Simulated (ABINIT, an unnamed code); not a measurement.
# A GW chain in ABINIT: TaNbAg2O6 (P4/mmm), part 3 of 3

How does a plane-wave GW calculation on TaNbAg2O6 (P4/mmm) run from the first input to the gap?

ABINIT 10.8.3; LDA and many-body steps on it, plane waves. Known limits of the many-body steps: not at the basis limit; d shell near the gap, gap tends to lie low; no spin-orbit coupling; coarse k mesh.

So far. Step 4 (Empty states on the mesh, 2×2×1 mesh, 123 bands): On this mesh the gap is 1.353 eV. Step 5 (Screening, 2×2×1 mesh, 113 bands, screening to 98 eV): Local fields lower ε∞ by 4 %. On a Γ-centred mesh this coarse the value itself is usually too large, while a short band sum pulls it down.

**6. Self-energy, 2×2×1 mesh, 113 bands, screening to 98 eV**

The self-energy is evaluated for the states that the input lists, and the levels follow from it, in one-shot runs by the linearised quasiparticle equation.

This step: G0W0 on LDA, plane waves, norm-conserving pseudopotentials.

Input file run.abi:

```
acell 3*1.0 Angstrom
rprim 
  4.008597000000 0.000000000000 0.000000000000
  0.000000000000 4.008597000000 0.000000000000
  0.000000000000 0.000000000000 8.022233000000
ntypat 4
znucl 73 41 47 8
natom 10
typat 1 2 3 3 4 4 4 4 4 4
xred 
  0.500000000000 0.500000000000 0.500000000000
  0.500000000000 0.500000000000 0.000000000000
  0.000000000000 0.000000000000 0.750000000000
  0.000000000000 0.000000000000 0.250000000000
  0.500000000000 0.000000000000 0.000000000000
  0.500000000000 0.000000000000 0.500000000000
  0.500000000000 0.500000000000 0.748523000000
  0.500000000000 0.500000000000 0.251477000000
  0.000000000000 0.500000000000 0.000000000000
  0.000000000000 0.500000000000 0.500000000000
pp_dirpath "pseudos"
pseudos "Ta.upf, Nb.upf, Ag.upf, O.upf"
ecut 39
ngkpt 2 2 1
nshiftk 1
shiftk 0 0 0
kptopt 1
chksymbreak 0
istwfk *1
occopt 1
irdwfk 1
optdriver 4
nband 113
gwcalctyp 0
ecutsigx 39
symsigma 1
nkptgw 2
kptgw 
  0.5000000000 0.0000000000 0.0000000000
  0.0000000000 0.0000000000 0.0000000000
bdgw 
  49 52
  49 52
ecuteps 3.6
irdscr 1
ppmodel 1
indata_prefix "in"
outdata_prefix "out"
tmpdata_prefix "tmp"
```

On the command line:

```sh
> OMP_NUM_THREADS=1 mpirun -n 4 abinit run.abi > log
```

Numbers of over 12 decimals in the logs are rounded to 6 here.

Output:

```text
.Version 10.8.3 of ABINIT. v10.8.2 released Aug 2026.

 Symmetries : space group P4/m m m (#123); Bravais tP (primitive tetrag.)
[... echo of the input left out ...]
== DATASET  1 ==================================================================
-   mpi_nproc: 4, omp_nthreads: 1 (-1 if OMP is not activated)

--- !DatasetInfo
iteration_state: {dtset: 1, }
dimensions: {natom: 10, nkpt: 3, mband: 113, nsppol: 1, nspinor: 1, nspden: 1, mpw: 10142, }
cutoff_energies: {ecut:  39.0, pawecutdg:  -1.0, }
electrons: {nelect:   1.00000000E+02, charge:   0.00000000E+00, occopt:   1.00000000E+00, tsmear:   1.00000000E-02, }

 SIGMA: Calculation of the GW corrections

 Based on a program developped by R.W. Godby, V. Olevano, G. Onida, and L. Reining.
 Incorporated in ABINIT by V. Olevano, G.-M. Rignanese, and M. Torrent.
.Using double precision arithmetic ; gwpc =  8

[... cell and pseudopotentials left out ...]
--------------------------------------------------------------------------------

 ==== K-mesh for the wavefunctions ====
 Number of points in the irreducible wedge :     3
[... list of points left out ...]
 Together with 16 symmetry operations and time-reversal symmetry
 yields     4 points in the full Brillouin Zone.

 ==== Q-mesh for screening function ====
 Number of points in the irreducible wedge :     3
[... list of points left out ...]
 Together with 16 symmetry operations and time-reversal symmetry
 yields     4 points in the full Brillouin Zone.

 vcoul_init : cutoff-mode = AUXILIARY_FUNCTION
 q-points for optical limit:   1
     1)      0.000010    0.000020    0.000030
 setmesh: FFT mesh size selected  =    45x   45x   90
          total number of points  =       182250

 Number of electrons calculated from density =  100.0000; Expected =  100.0000
 average of density, n =  0.114954
 r_s =    1.2758
 omega_plasma =   32.7052 [eV]

 === KS Band Gaps ===
  >>>> For spin  1
   Minimum direct gap =   1.5427 [eV], located at k-point      :   0.0000  0.0000  0.0000
   Fundamental gap    =   1.3530 [eV], Top of valence bands at :   0.5000  0.0000  0.0000
                                       Bottom of conduction at :   0.0000  0.0000  0.0000
 SIGMA fundamental parameters:
 PLASMON POLE MODEL  1
 number of plane-waves for SigmaX                10119
 number of plane-waves for SigmaC and W            297
 number of plane-waves for wavefunctions         10119
 number of bands                                   113
 number of independent spin polarizations            1
 number of spinorial components                      1
 number of k-points in IBZ                           3
 number of q-points in IBZ                           3
 number of symmetry operations                      16
 number of k-points in BZ                            4
 number of q-points in BZ                            4
 number of frequencies for dSigma/dE                 9
 frequency step for dSigma/dE [eV]                0.25
 number of omega for Sigma on real axis              0
 max omega for Sigma on real axis  [eV]           0.00
 zcut for avoiding poles [eV]                     0.10

 EPSILON^-1 parameters (SCR file):
 dimension of the eps^-1 matrix on file            297
 dimension of the eps^-1 matrix used               297
 number of plane-waves for wavefunctions         10119
 number of bands                                   113
 number of q-points in IBZ                           3
 number of frequencies                               2
 number of real frequencies                          1
 number of imag frequencies                          1

 matrix elements of self-energy operator (all in [eV])

 Perturbative Calculation

--- !SelfEnergy_ee
iteration_state: {dtset: 1, }
kpoint     : [   0.500,    0.000,    0.000, ]
spin       : 1
KS_gap     :    1.566
QP_gap     :    2.926
Delta_QP_KS:    1.361
data: !SigmaeeData |
     Band     E0 <VxcDFT>   SigX SigC(E0)      Z dSigC/dE  Sig(E)    E-E0       E
       49   5.648 -22.907 -28.750   5.824   0.774  -0.291 -22.921  -0.015   5.633
       50   5.832 -21.305 -26.516   5.625   0.763  -0.311 -20.990   0.316   6.148
       51   7.398 -15.771  -9.536  -4.162   0.809  -0.236 -14.094   1.677   9.075
       52   9.630 -18.672 -12.544  -3.895   0.778  -0.285 -16.935   1.737  11.367

--- !SelfEnergy_ee
iteration_state: {dtset: 1, }
kpoint     : [   0.000,    0.000,    0.000, ]
spin       : 1
KS_gap     :    1.543
QP_gap     :    3.156
Delta_QP_KS:    1.613
data: !SigmaeeData |
     Band     E0 <VxcDFT>   SigX SigC(E0)      Z dSigC/dE  Sig(E)    E-E0       E
       49   5.643 -22.907 -28.755   5.820   0.775  -0.291 -22.929  -0.021   5.621
       50   5.643 -22.907 -28.755   5.820   0.775  -0.291 -22.929  -0.021   5.621
       51   7.185 -16.383 -10.292  -4.112   0.805  -0.243 -14.790   1.592   8.778
       52   7.337 -12.228  -6.863  -3.900   0.825  -0.212 -11.019   1.209   8.546

== END DATASET(S) ==============================================================
================================================================================

 -outvars: echo values of variables after computation  --------
           etotal      0.0000000000E+00
            nband         113
             nkpt           3
          spgroup         123
 [... the other variables as echoed above ...]

 Calculation completed.
```

Numbers from this step:

```
G0W0 gap on the points computed              : 2.398 eV
starting gap on the mesh                     : 1.353 eV
k of the valence top                         : 0.5, 0, 0
k of the conduction bottom                   : 0, 0, 0
Z at the valence top                         : 0.763
Z at the conduction bottom                   : 0.825
least direct G0W0 gap on the computed points : 2.925 eV
```

The gap on the mesh goes from 1.35 eV to 2.40 eV, a correction of +1.05 eV.

Limits: finite bands, cutoff and mesh; d shell near the gap, gap tends to lie low; no spin-orbit coupling; coarse k mesh. v1 is the top filled band, c1 the lowest empty one. Levels before and after the correction, in eV, zero at the valence-band top of each column:

|  | conduction bottom | valence top |
| --- | --- | --- |
| Kohn-Sham | 1.35 | 0.00 |
| G0W0 | 2.40 | 0.00 |

|  | level | energy (eV) |
| --- | --- | --- |
| Kohn-Sham | (0.5 0 0) v2 | -0.184 |
| Kohn-Sham | (0.5 0 0) v1 | 0.000 |
| Kohn-Sham | (0.5 0 0) c1 | 1.566 |
| Kohn-Sham | (0.5 0 0) c2 | 3.798 |
| Kohn-Sham | Γ v2-v1 | -0.190 |
| Kohn-Sham | Γ c1 | 1.353 |
| Kohn-Sham | Γ c2 | 1.505 |
| G0W0 | (0.5 0 0) v2 | -0.515 |
| G0W0 | (0.5 0 0) v1 | 0.000 |
| G0W0 | (0.5 0 0) c1 | 2.927 |
| G0W0 | (0.5 0 0) c2 | 5.219 |
| G0W0 | Γ v2-v1 | -0.527 |
| G0W0 | Γ c1 | 2.630 |
| G0W0 | Γ c2 | 2.398 |

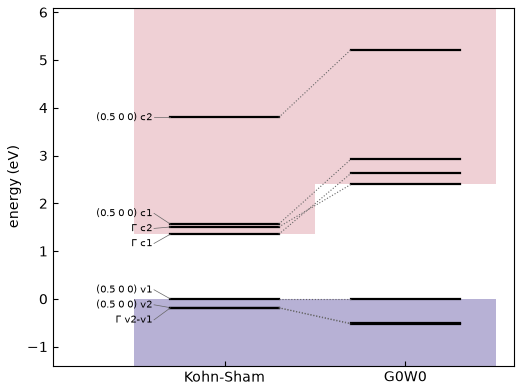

Levels before and after the correction. Shaded: valence and conduction bands.

**8. Outcome**

* LDA gap: 1.35 eV, indirect
* G0W0 gap on the mesh: 2.40 eV
* GW settings: 2×2×1 mesh, 113 bands, screening to 98 eV, Godby-Needs plasmon pole
* known limits: not at the basis limit; d shell near the gap, gap tends to lie low; no spin-orbit coupling; coarse k mesh

G0W0 moves the gap on the mesh from 1.35 eV to 2.40 eV (+1.05 eV), with Z of 0.76 and 0.82 at the edges. Local fields lower the RPA ε∞ on this mesh from 15.43 to 14.78; a Γ-centred mesh this coarse tends to raise both, most where the direct gap is narrow, while a short band sum lowers them. Only 2 of the mesh's irreducible points were corrected, so a valley elsewhere could overtake. Bands and cutoff are finite, so the gap is not at the basis limit. The miss can reach some tenths of an eV and take either sign; the mesh is an error of its own. In the G0W0 run levels were corrected at 2 k points alone, so a gap called «on the mesh» is the least over those, and an edge elsewhere would be missed. The 2×2×1 mesh is coarse for this cell, which bears on the long-range parts of exchange and screening. A d shell, filled or nearly so, lies near the gap. One-shot GW converges very slowly in bands there, not always from below, and on a semilocal start the gap tends to come out low; starts rich in exact exchange can overshoot instead. The many-body steps are scalar-relativistic: spin-orbit coupling is not in them.

[Paths, hosts, dates, memory and timing lines, banners, echoed tables and standing remarks are left out of the program output.]

[Logs are printed without paths, hosts, clocks, repeated set-up lines and the standing remarks that a program may print on its own settings, such as how far it seeks lower states.]

[Runs of the session that timed out or met a known fault of the program may be left out.]

[Hosts, paths, dates, database ids (printed as entryN), source tags and the programs' standing remarks are cut or masked in the printed files.]

[G0W0 gaps are taken among the corrected bands and points alone; a level outside them can change the order at an edge.]

[Where the unnamed code stands beside ABINIT at settings called matched, ABINIT's density can come from a denser mesh and the files from another edition; pairs whose starting gaps differed by over 0.03 eV were left out, so agreement reads better than it is.]
